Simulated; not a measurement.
# Vibrational spectrum of crystalline LuH₂

LuH₂ (space group Fm3̄m, No. 225), a = 4.958 Å. The plot shows phonons computed with PBEsol by linear response on a 3 × 3 × 3 mesh of wavevectors (a plane-wave cutoff of 420 eV and 9 × 9 × 9 k-points), at the computed lattice constants. Acoustic and optical branches have colours of their own. The density of states is smoothed a little.

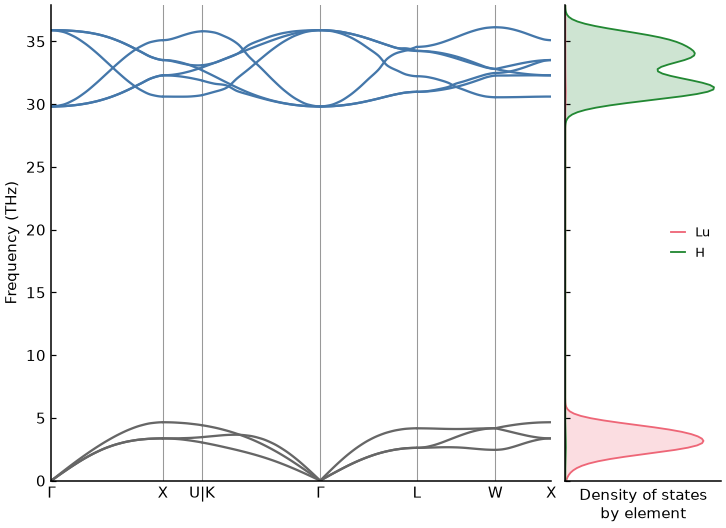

The primitive cell holds three atoms, which makes nine branches: three acoustic ones and six optical ones. A gap from 4.65 to 29.81 THz parts the acoustic from the optical branches. Under the gap Lu carries nearly 100 % of the kinetic energy, over it H carries nearly 100 %. Half of the modes lie below 31.36 THz. Along Γ–X, for example, the two lowest branches coincide: they are the transverse acoustic pair, which reaches 3.36 THz at X. At 300 K the thermal energy kT corresponds to 6.25 THz; the harmonic heat capacity then reaches 42 % of the classical 3R per mole of atoms.

Cost of the run (DFPT phonons and electron-phonon coupling, PBEsol, LuH2, 3 atoms, k-mesh 9×9×9, cutoff 420 eV, q-mesh 3×3×3, dense mesh 16×16×16): 2.5 min of wall time on 4 threads of Arm Neoverse V1, shared host.
